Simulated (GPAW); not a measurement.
# Local fields in the response of KBr

KBr (space group Fm3̄m, No. 225); a = 6.600 Å. The run used PBE in GPAW, with local fields in the random-phase approximation (RPA), on a mesh of 9 × 9 × 9 k-points, with Lorentzian lines of 0.30 eV full width, widened afterwards by a Gaussian of 0.44 eV to dampen the ripples of the k-mesh.

An outer field makes the electrons answer unevenly within the cell, and that unevenness acts back on them. Leaving it out gives the dashed curve.

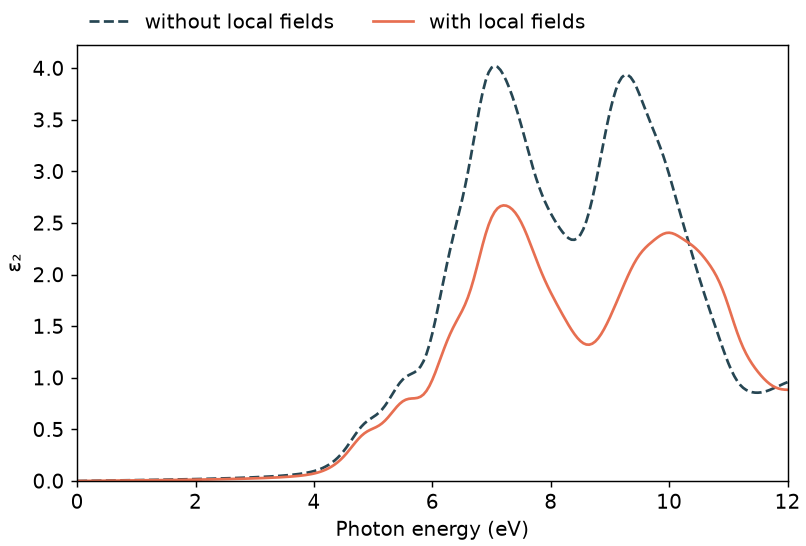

Local fields take the electrons' dielectric constant ε∞ from 2.83 to 2.36, a change of −16.5 %. Over the range shown they shrink the area under ε₂ by 28 %. The tallest peak of ε₂ stays near 7.2 eV while its height goes from 4.02 to 2.67.

Weak waves in the curves can still stem from the k-mesh. The attraction between electron and hole is left out; with a gap this wide it binds excitons that shape the first part of a measured spectrum. PBE as a rule gives too small a gap, so direct absorption probably starts at a higher energy in the real crystal.

Unless a measurement is named, the values are calculated.

Wall times in the study that this comes from, which may hold more runs than are used here (GPAW, PBE, KBr, 2 atoms, cutoff 500 eV), all on 1 thread of Arm Neoverse V1, shared host:

| run | k-mesh | local-field cutoff | wall time |
| --- | --- | --- | --- |
| SCF | 6×6×6 | – | 6 s |
| states at fixed density | 9×9×9 | – | 1.9 min |
| dielectric function | 9×9×9 | 50 eV | 14 s |

Each time is that of one step. Some steps read the files of earlier runs, which need not all be listed here.
